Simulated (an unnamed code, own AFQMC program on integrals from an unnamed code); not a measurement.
# SiNH5 (singlet): quantum Monte Carlo beside coupled cluster at distance N1–H4 along a hydrogen transfer = 1.284 Å, cc-pVDZ, part 2 of 3

unnamed code, Gaussian basis, and an in-house AFQMC program on its integrals; all values are calculated; cc-pVDZ, frozen cores. The steps go on from the part before.

## (12) PBE0 (unrestricted)

in.yaml reads:

```yaml
crystal:
  periodic: [false, false, false]
  atoms:
    - {symbol: N, position_ang: [-1.850259, 0.025300, -0.018825]}
    - {symbol: H, position_ang: [-2.147538, 0.993134, -0.018825]}
    - {symbol: H, position_ang: [-2.147538, -0.376999, 0.861435]}
    - {symbol: H, position_ang: [-0.566259, 0.025300, -0.018825]}
    - {symbol: Si, position_ang: [0.982741, 0.025300, -0.018825]}
    - {symbol: H, position_ang: [1.594922, -0.848984, 1.071187]}
    - {symbol: H, position_ang: [1.594922, -0.848984, -1.108837]}
basis:
  gaussian: {orbitals: def2-TZVP}
magnetization: {spin_polarized: true, initial_magnetization: 0}
hamiltonian: {xc: {name: PBE0}}
output: {orbitals: {seedname: orbitals}}
```

Launch:

```
dft run in.yaml --threads 1 --pin off --events-out ev --progress --plain --max-ram 5632MiB --backend cpu
```

The program printed (excerpt; [...] marks lines left out):

```text
Functional definition: PBE0
  name "PBE0"
  cite "Adamo & Barone, J. Chem. Phys. 110, 6158 (1999) doi:10.1063/1.478522"
  cite "Perdew, Burke & Ernzerhof, Phys. Rev. Lett. 77, 3865 (1996) doi:10.1103/PhysRevLett.77.3865"
  parent pbe
[...]
643 factors; their error is unknown
[...]
mean field -9440.95901414 eV, -346.9488444579 hartree, gradient 1.2e-5 eV, S^2 0.387502; 3 other end points of the search recorded, 0 dependent functions left out
reference -9440.95904159 eV, -346.9488454665 hartree; 13, 13 occupied and 85, 85 virtual orbitals, 643 factors
Total energy: -9440.95904159 eV, -346.9488454665 hartree
```

It took 3.8 s on 1 thread of AMD EPYC 7R13 (Zen 3), shared host; peak memory 1.6 GiB.

From the report: ⟨S²⟩ of the determinant 0.388 (pure singlet: 0.00).

## (13) wB97M-V (unrestricted)

in.yaml: that of step 12 with these lines changed.

```diff
@@ -11,5 +11,5 @@
 basis:
-  gaussian: {orbitals: def2-TZVP}
+  gaussian: {orbitals: cc-pVDZ}
 magnetization: {spin_polarized: true, initial_magnetization: 0}
-hamiltonian: {xc: {name: PBE0}}
+hamiltonian: {xc: {name: wB97M-V}}
 output: {orbitals: {seedname: orbitals}}
```

The command is unchanged.

The program printed (excerpt; [...] marks lines left out):

```text
Functional definition: wB97M-V
  name "wB97M-V"
  cite "Mardirossian & Head-Gordon, J. Chem. Phys. 144, 214110 (2016) doi:10.1063/1.4952647"
  cite "Becke, J. Chem. Phys. 107, 8554 (1997) doi:10.1063/1.475007"
  cite "Vydrov & Van Voorhis, J. Chem. Phys. 133, 244103 (2010) doi:10.1063/1.3521275"
  # Of w^i u^j: cxij and so on, Table III.
[...]
  gx(w, u) = 1 - cx + cx01*u + cx10*w
[...]
534 factors; integrals over basis functions are off by at most 1.3e-3 eV
193 factors; integrals over basis functions are off by at most 1.1e-5 eV
[...]
mean field -9443.36358047 eV, -347.0372106404 hartree, gradient 4.0e-6 eV, S^2 0.092334; 3 other end points of the search recorded, 0 dependent functions left out
reference -9443.36361752 eV, -347.0372120021 hartree; 13, 13 occupied and 44, 44 virtual orbitals, 534 factors
Total energy: -9443.36361752 eV, -347.0372120021 hartree
```

Wall time 15 s (1 thread of AMD EPYC 7R13 (Zen 3), shared host); peak memory 1.6 GiB.

From the report: ⟨S²⟩ of the determinant 0.092 (pure singlet: 0.00).

## (14) B2PLYP (unrestricted)

in.yaml: that of step 13 with these lines changed.

```diff
@@ -13,3 +13,3 @@
 magnetization: {spin_polarized: true, initial_magnetization: 0}
-hamiltonian: {xc: {name: wB97M-V}}
-output: {orbitals: {seedname: orbitals}}
+hamiltonian: {xc: {name: B2PLYP}}
+correlation: {electrons: outside_noble_gas}
```

The command is unchanged.

The program printed (excerpt; [...] marks lines left out):

```text
Functional definition: B2PLYP
  name "B2PLYP"
  cite "Grimme, J. Chem. Phys. 124, 034108 (2006) doi:10.1063/1.2148954"
  cite "Becke, Phys. Rev. A 38, 3098 (1988) doi:10.1103/PhysRevA.38.3098"
  cite "Lee, Yang & Parr, Phys. Rev. B 37, 785 (1988) doi:10.1103/PhysRevB.37.785"
[...]
534 factors; integrals over basis functions are off by at most 1.3e-3 eV
[...]
mean field -9437.32688903 eV, -346.8153663221 hartree, gradient 2.7e-6 eV, S^2 0.569899; 4 other end points of the search recorded, 0 dependent functions left out
6 core orbitals not correlated: weight in the atoms' cores, before any rotation towards them, 1.000 or more for the frozen orbitals, at most 0.000 for the correlated occupied ones
reference -9437.32703748 eV, -346.8153717773 hartree; 7, 7 occupied and 44, 44 virtual orbitals, 534 factors
second order -9.41915918 eV of doubles, -0.00000000 eV of singles
Total energy: -9439.87021045 eV, -346.9088316604 hartree
```

Run time: 3.4 s. Hardware: 1 thread of AMD EPYC 7R13 (Zen 3), shared host; peak memory 1.6 GiB.

From the report: ⟨S²⟩ of the determinant 0.570 (pure singlet: 0.00). The determinant is far from a pure spin state, so its energy mixes those of several spin states (harmless only where they are near-degenerate, as at dissociation).

## (15) B3LYP (unrestricted)

in.yaml: that of step 14 with these lines changed.

```diff
@@ -11,5 +11,4 @@
 basis:
-  gaussian: {orbitals: cc-pVDZ}
+  gaussian: {orbitals: def2-TZVP}
 magnetization: {spin_polarized: true, initial_magnetization: 0}
-hamiltonian: {xc: {name: B2PLYP}}
-correlation: {electrons: outside_noble_gas}
+hamiltonian: {xc: {name: B3LYP}}
```

Launched as before.

The program printed (excerpt; [...] marks lines left out):

```text
Functional definition: B3LYP
  name "B3LYP"
  cite "Stephens, Devlin, Chabalowski & Frisch, J. Phys. Chem. 98, 11623 (1994) doi:10.1021/j100096a001"
  cite "Becke, Phys. Rev. A 38, 3098 (1988) doi:10.1103/PhysRevA.38.3098"
  cite "Lee, Yang & Parr, Phys. Rev. B 37, 785 (1988) doi:10.1103/PhysRevB.37.785"
  cite "Vosko, Wilk & Nusair, Can. J. Phys. 58, 1200 (1980) doi:10.1139/p80-159"
[...]
636 factors; their error is unknown
[...]
mean field -9447.08040293 eV, -347.1738013465 hartree, gradient 4.7e-6 eV, S^2 0.202290; 3 other end points of the search recorded, 0 dependent functions left out
reference -9447.08063308 eV, -347.1738098045 hartree; 13, 13 occupied and 85, 85 virtual orbitals, 636 factors
Total energy: -9447.08063308 eV, -347.1738098045 hartree
```

It took 5.5 s on 1 thread of AMD EPYC 7R13 (Zen 3), shared host; peak memory 1.6 GiB.

From the report: ⟨S²⟩ of the determinant 0.202 (pure singlet: 0.00).

## (16) wB97M-V (unrestricted)

in.yaml: that of step 15 with these lines changed.

```diff
@@ -13,2 +13,3 @@
 magnetization: {spin_polarized: true, initial_magnetization: 0}
-hamiltonian: {xc: {name: B3LYP}}
+hamiltonian: {xc: {name: wB97M-V}}
+output: {orbitals: {seedname: orbitals}}
```

The command is unchanged.

The program printed (excerpt; [...] marks lines left out):

```text
Functional definition: wB97M-V
  name "wB97M-V"
  cite "Mardirossian & Head-Gordon, J. Chem. Phys. 144, 214110 (2016) doi:10.1063/1.4952647"
  cite "Becke, J. Chem. Phys. 107, 8554 (1997) doi:10.1063/1.475007"
  cite "Vydrov & Van Voorhis, J. Chem. Phys. 133, 244103 (2010) doi:10.1063/1.3521275"
  # Of w^i u^j: cxij and so on, Table III.
[...]
  gx(w, u) = 1 - cx + cx01*u + cx10*w
[...]
      + integral(e_c_pw_mod_opposite_spin*gos(b97_w_opposite, b97_u_opposite)) + vv10(b, c)
627 factors; their error is unknown
187 factors; integrals over basis functions are off by at most 1.2e-5 eV
[...]
mean field -9444.39447903 eV, -347.0750954638 hartree, gradient 7.2e-6 eV, S^2 0.064471; 3 other end points of the search recorded, 0 dependent functions left out
reference -9444.39452302 eV, -347.0750970806 hartree; 13, 13 occupied and 85, 85 virtual orbitals, 627 factors
Total energy: -9444.39452302 eV, -347.0750970806 hartree
```

It took 24 s on 1 thread of AMD EPYC 7R13 (Zen 3), shared host; peak memory 1.6 GiB.

From the report: ⟨S²⟩ of the determinant 0.064 (pure singlet: 0.00).

## (17) B2PLYP (unrestricted)

in.yaml: that of step 16 with these lines changed.

```diff
@@ -13,3 +13,3 @@
 magnetization: {spin_polarized: true, initial_magnetization: 0}
-hamiltonian: {xc: {name: wB97M-V}}
-output: {orbitals: {seedname: orbitals}}
+hamiltonian: {xc: {name: B2PLYP}}
+correlation: {electrons: outside_noble_gas}
```

Launched as before.

The program printed (excerpt; [...] marks lines left out):

```text
Functional definition: B2PLYP
  name "B2PLYP"
  cite "Grimme, J. Chem. Phys. 124, 034108 (2006) doi:10.1063/1.2148954"
  cite "Becke, Phys. Rev. A 38, 3098 (1988) doi:10.1103/PhysRevA.38.3098"
  cite "Lee, Yang & Parr, Phys. Rev. B 37, 785 (1988) doi:10.1103/PhysRevB.37.785"
[...]
667 factors; integrals over basis functions are off by at most 1.2e-3 eV
[...]
mean field -9438.27491527 eV, -346.8502056435 hartree, gradient 2.2e-6 eV, S^2 0.564933; 5 other end points of the search recorded, 0 dependent functions left out
6 core orbitals not correlated: weight in the atoms' cores, before any rotation towards them, 1.000 or more for the frozen orbitals, at most 0.000 for the correlated occupied ones
reference -9438.27506111 eV, -346.8502110032 hartree; 7, 7 occupied and 85, 85 virtual orbitals, 667 factors
second order -11.14517646 eV of doubles, -0.00000000 eV of singles
Total energy: -9441.28425875 eV, -346.9607969769 hartree
```

Run time: 8.5 s. Hardware: 1 thread of AMD EPYC 7R13 (Zen 3), shared host; peak memory 1.6 GiB.

From the report: ⟨S²⟩ of the determinant 0.565 (pure singlet: 0.00). The determinant is far from a pure spin state, so its energy mixes those of several spin states (harmless only where they are near-degenerate, as at dissociation).

## (18) Phaseless AFQMC, CISD trial on RHF

It reads the integrals that the CCSD(T) run on this determinant wrote.

Launch:

```
afqmc ham --method phaseless --trial cisd --walkers 4000 --populations 20 --least-time 60 --time-step 0.005 --steps-per-block 50 --equilibration-blocks 28 --max-blocks 4000 --target-error 0.00022 --factor-cut 1e-05 --seed 4608 --release-times 0.24,0.51,0.99,1.62,2.4 --release-step 0.03 --release-every 3 --taylor-order 6
```

The program printed:

```text
orbitals 51  electrons 7 7  factors 399 of 534
reference energy -346.12546446 Eh
CCSD correlation -0.34323490 Eh in 14 cycles, weight of the determinant in the CISD state 0.8306
energy of the start -346.468705 Eh
 block  time / (1/Eh)  mean weight  energy / Eh
     1     0.250  0.9995  -346.461751
     2     0.500  0.9997  -346.465247
     3     0.750  0.9996  -346.468713
     4     1.000  1.0001  -346.472385
     5     1.250  1.0001  -346.473661
     6     1.500  1.0000  -346.475957
     7     1.750  1.0001  -346.477116
     8     2.000  1.0001  -346.478860
     9     2.250  0.9998  -346.479470
    10     2.500  1.0001  -346.478565
    11     2.750  0.9998  -346.479262
    13     3.250  1.0000  -346.479257
    15     3.750  1.0005  -346.482877
    17     4.250  0.9996  -346.480980
    19     4.750  1.0001  -346.482845
    21     5.250  0.9998  -346.481680
    23     5.750  0.9998  -346.481058
    25     6.250  1.0000  -346.481732
    27     6.750  0.9996  -346.481168
    29     7.250  0.9996  -346.480411
    31     7.750  0.9998  -346.480478
    33     8.250  1.0001  -346.482060
    35     8.750  1.0002  -346.483597
    37     9.250  0.9998  -346.482879
    39     9.750  1.0001  -346.482946
    41    10.250  0.9993  -346.482594
    43    10.750  1.0002  -346.481346
    45    11.250  0.9998  -346.483039
    47    11.750  1.0001  -346.484201
    49    12.250  0.9999  -346.482134
    51    12.750  0.9998  -346.483918
    53    13.250  1.0001  -346.483223
    55    13.750  1.0000  -346.482936
    57    14.250  0.9997  -346.482621
    59    14.750  0.9998  -346.482759
    61    15.250  1.0001  -346.482785
    63    15.750  1.0000  -346.482486
    65    16.250  1.0004  -346.480930
    67    16.750  1.0002  -346.480053
    69    17.250  1.0003  -346.481890
    71    17.750  0.9998  -346.480666
    73    18.250  1.0002  -346.480802
    75    18.750  0.9999  -346.481474
    77    19.250  0.9997  -346.480240
    79    19.750  0.9999  -346.480294
    81    20.250  1.0001  -346.483187
    83    20.750  1.0002  -346.481838
    85    21.250  0.9994  -346.483482
    87    21.750  0.9998  -346.483826
error from the spread of 20 populations
released: time / (1/Eh)  energy / Eh  error  mean overlap
  0.24  -346.482340  0.000183  0.9977
  0.51  -346.482578  0.000133  0.9950
  0.99  -346.483173  0.000207  0.9906
  1.62  -346.483336  0.000318  0.9821
  2.40  -346.482751  0.000247  0.9861
energy -346.482156 +/- 0.000198 Eh
```

Hardware: 1 × NVIDIA H100 80GB HBM3 with 2 threads of AMD EPYC 7R13 (Zen 3), shared host.

Energy -9428.2598 ± 0.0054 eV. Caveats: constraint bias not in the error.

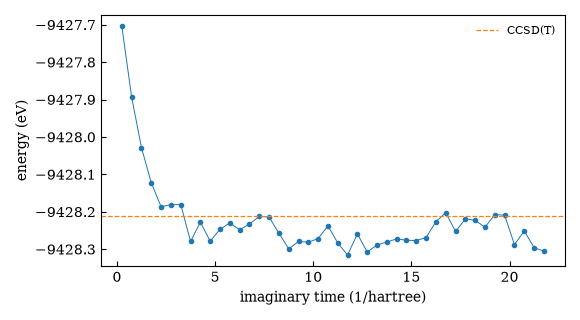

Block energies along the walk.

## (19) Phaseless AFQMC, single-determinant trial on RHF

It reads the integrals that the CCSD(T) run on this determinant wrote.

Launch:

```
afqmc ham --method phaseless --trial hf --walkers 4000 --populations 20 --least-time 40 --time-step 0.005 --steps-per-block 20 --equilibration-blocks 112 --max-blocks 4000 --target-error 0.0011 --factor-cut 1e-05 --seed 5866 --taylor-order 6
```

The program printed:

```text
orbitals 51  electrons 7 7  factors 399 of 534
reference energy -346.12546446 Eh
CCSD correlation -0.34323490 Eh in 14 cycles, weight of the determinant in the CISD state 0.8306
energy of the start -346.125464 Eh
 block  time / (1/Eh)  mean weight  energy / Eh
     1     0.100  1.0012  -346.204211
     2     0.200  1.0019  -346.261172
     3     0.300  1.0024  -346.302834
     4     0.400  1.0020  -346.335661
     5     0.500  1.0019  -346.361675
     6     0.600  1.0014  -346.380918
     7     0.700  1.0013  -346.397444
     8     0.800  1.0010  -346.409206
     9     0.900  1.0005  -346.415046
    10     1.000  1.0011  -346.429868
    11     1.100  1.0002  -346.433561
    16     1.600  1.0000  -346.454737
    21     2.100  1.0003  -346.457633
    26     2.600  1.0002  -346.461960
    31     3.100  0.9999  -346.468549
    36     3.600  0.9998  -346.471717
    41     4.100  0.9996  -346.475587
    46     4.600  0.9996  -346.473393
    51     5.100  0.9998  -346.475957
    56     5.600  0.9999  -346.481849
    61     6.100  1.0000  -346.491045
    66     6.600  0.9998  -346.481732
    71     7.100  0.9998  -346.492770
    76     7.600  0.9997  -346.486699
    81     8.100  1.0003  -346.483054
    86     8.600  1.0002  -346.486830
    91     9.100  0.9999  -346.487873
    96     9.600  1.0001  -346.484560
   101    10.100  0.9999  -346.479058
   106    10.600  1.0000  -346.478283
   111    11.100  1.0001  -346.475878
   116    11.600  1.0000  -346.478930
   121    12.100  1.0001  -346.477425
   126    12.600  0.9999  -346.478250
   131    13.100  0.9999  -346.477292
   136    13.600  1.0001  -346.495940
   141    14.100  0.9998  -346.488578
   146    14.600  1.0003  -346.484441
   151    15.100  1.0001  -346.485165
   156    15.600  1.0002  -346.487544
   161    16.100  0.9998  -346.485273
   166    16.600  1.0000  -346.492523
   171    17.100  1.0000  -346.486878
   176    17.600  0.9992  -346.485429
   181    18.100  0.9997  -346.481704
   186    18.600  1.0000  -346.485854
   191    19.100  0.9999  -346.479190
   196    19.600  0.9999  -346.470224
   201    20.100  1.0001  -346.482578
   206    20.600  0.9999  -346.479250
   211    21.100  0.9998  -346.473635
   216    21.600  0.9998  -346.475721
   221    22.100  0.9996  -346.476183
   226    22.600  0.9998  -346.479524
   231    23.100  1.0000  -346.485230
   236    23.600  0.9997  -346.492029
error from the spread of 20 populations
energy -346.482487 +/- 0.001766 Eh
```

On 1 × NVIDIA H100 80GB HBM3 with 2 threads of AMD EPYC 7R13 (Zen 3), shared host.

Energy -9428.2688 ± 0.0480 eV. Caveats: constraint bias not in the error; error above the target.

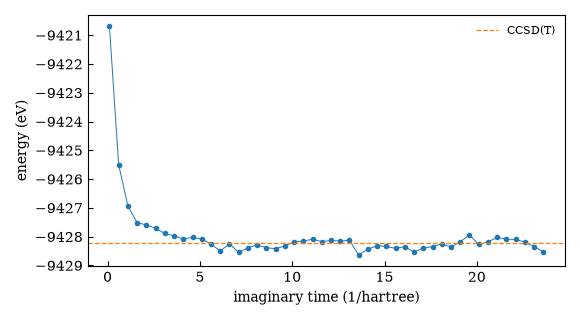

Block energies along the walk.

## (20) UHF

in.yaml: that of step 17 with these lines changed.

```diff
@@ -11,5 +11,5 @@
 basis:
-  gaussian: {orbitals: def2-TZVP}
+  gaussian: {orbitals: cc-pVDZ}
 magnetization: {spin_polarized: true, initial_magnetization: 0}
-hamiltonian: {xc: {name: B2PLYP}}
-correlation: {electrons: outside_noble_gas}
+hamiltonian: {xc: hf}
+output: {orbitals: {seedname: orbitals}}
```

Launch:

```
dft run in.yaml --threads 1 --pin off --events-out ev --progress --plain --max-ram 16896MiB --backend cuda --devices 0, --max-vram 18GiB
```

The program printed (excerpt; [...] marks lines left out):

```text
Functional definition: HF
  name "HF"
  cite "Fock, Z. Phys. 61, 126 (1930) doi:10.1007/BF01340294"
  parent pbe
[...]
534 factors; integrals over basis functions are off by at most 1.3e-3 eV
[...]
mean field -9419.18474317 eV, -346.1486547587 hartree, gradient 1.7e-5 eV, S^2 0.799020; 3 other end points of the search recorded, 0 dependent functions left out
reference -9419.18474317 eV, -346.1486547587 hartree; 13, 13 occupied and 44, 44 virtual orbitals, 534 factors
Total energy: -9419.18474317 eV, -346.1486547587 hartree
```

Run time: 6 s. Hardware: 1 × NVIDIA H100 80GB HBM3 with 1 thread of AMD EPYC 7R13 (Zen 3), shared host; peak host memory 1.6 GiB.

From the report: ⟨S²⟩ of the determinant 0.799 (pure singlet: 0.00). The determinant is far from a pure spin state, so its energy mixes those of several spin states (harmless only where they are near-degenerate, as at dissociation).

(Continued in part 3 of 3.)
